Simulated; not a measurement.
# Zone-centre vibrations of CaC₂

CaC₂ (space group R3̄m, No. 166); a = 3.862 Å and c = 11.783 Å. Zone-centre modes computed with r²SCAN by linear response (a plane-wave cutoff of 500 eV and 6 × 6 × 6 k-points), at the computed lattice constants. Each line is drawn with a width of 8 cm⁻¹, chosen for the plot; the lines are those of transverse modes, and the longitudinal ones of polar modes lie higher.

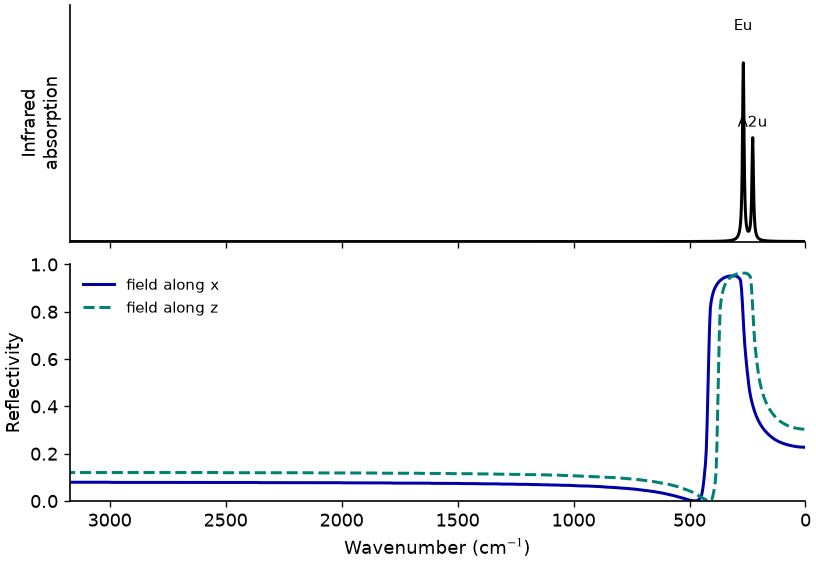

## Exercises

1. At which wavenumber is the strongest infrared line?
2. How many lines does the infrared spectrum show, counting those above 3 % of the strongest?

## Answers

1. 268.2 cm⁻¹.
2. Two, although there are 6 optical modes at the zone centre.

With the field along x more than 80 % of the light is reflected from about 270 to 410 cm⁻¹: the reststrahlen band. The reflectivity treats each mode as an oscillator whose damping is assumed to be 2 % of its frequency. Away from the zone centre this structure has imaginary frequencies with r²SCAN, so it isn't stable at this level.

Whether CaC₂ takes this structure at room conditions isn't tested here.

Cost of the run (DFPT phonons, r2SCAN, CaC2, 3 atoms, k-mesh 6×6×6, cutoff 500 eV): 55 s of wall time on 4 threads of Arm Neoverse V2, shared host.
